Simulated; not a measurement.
# CdSe: reflectivity and absorption

CdSe in the cubic space group F4̄3m, a = 6.141 Å. The response was computed with PBE, from independent transitions between the bands, on a mesh of 8 × 8 × 8 k-points, with Gaussian lines of 0.17 eV full width. The curves follow from the dielectric function.

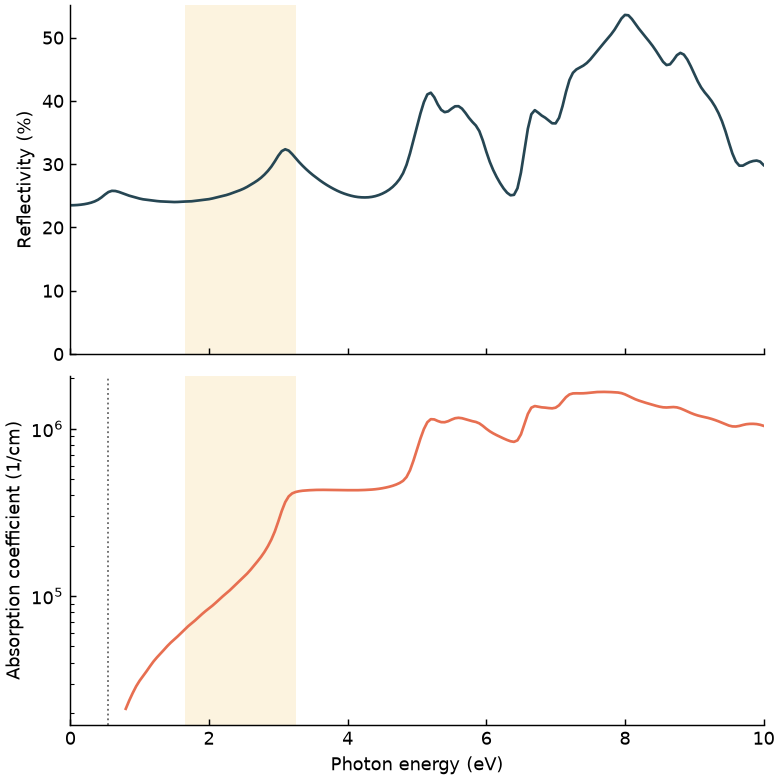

At normal incidence a surface in air reflects 23.5 % of light far below the gap, as long as the ions hold still. In the range shown reflectivity peaks at 8.0 eV with 54 %. The dotted line marks the smallest vertical gap on the mesh, 0.55 eV. The absorption curve is drawn from 0.8 eV on, since nearer the gap the width of the lines shapes it. At 2.0 eV the coefficient is 84000 per cm, so the intensity falls to 1/e within 119 nm. Visible light is shaded.

Small bumps, above all near the onset, can be left over from the k-mesh. Excitons are missing, so measured absorption is stronger near its onset. Local fields are left out too. PBE as a rule gives too small a gap, so direct absorption probably starts at a higher energy in the real crystal.

Measured cost: 12 s on 4 threads of Arm Neoverse V1, shared host (SCF and optical response, PBE, CdSe, 2 atoms, k-mesh 6×6×6, cutoff 420 eV, dense mesh 8×8×8).
